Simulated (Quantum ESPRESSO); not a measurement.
# Electron bands of SnO₂

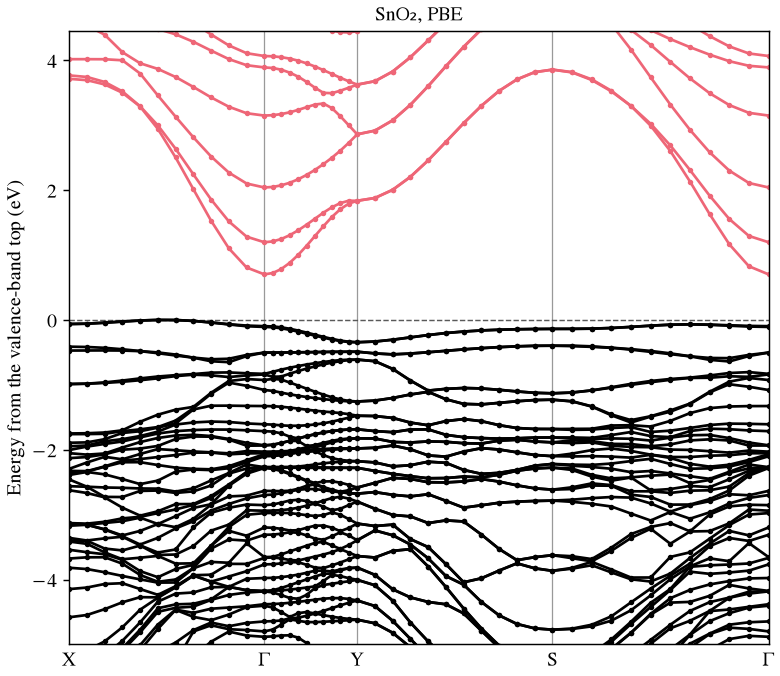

A slab with the composition SnO₂, 12.9 Å thick, with a = 3.186 Å and b = 6.701 Å in the plane. These bands were computed with PBE in Quantum ESPRESSO (a plane-wave cutoff of 544 eV and 10 × 4 × 1 k-points). Dots are the computed points. Zero is the top of the valence band.

On the lines shown, the highest filled state is between X and Γ (about 45 % of the way from X), the lowest empty one at Γ. The gap between them is 0.70 eV and indirect; the smallest vertical gap is 0.80 eV, at Γ. Spin–orbit coupling is left out.

| point | highest filled (eV) | lowest empty (eV) | difference (eV) |
| --- | --- | --- | --- |
| X | −0.06 | 3.71 | 3.78 |
| Γ | −0.10 | 0.70 | 0.80 |
| Y | −0.34 | 1.84 | 2.18 |
| S | −0.14 | 3.86 | 4.00 |

Measured cost of this study's runs, whether or not they are used above (Quantum ESPRESSO's pw.x, PBE, SnO2, 24 atoms, cutoff 544.2 eV), all on 4 MPI ranks of Intel Xeon 6975P-C (Granite Rapids), shared host:

| run | k-mesh | wall time |
| --- | --- | --- |
| SCF | 10×4×1 | 8.9 min |
| bands at fixed density | – | 6.8 min |

Each time is that of one step. Some steps read the files of earlier runs, which need not all be listed here.

[This study's Quantum ESPRESSO runs used version 7.5.]
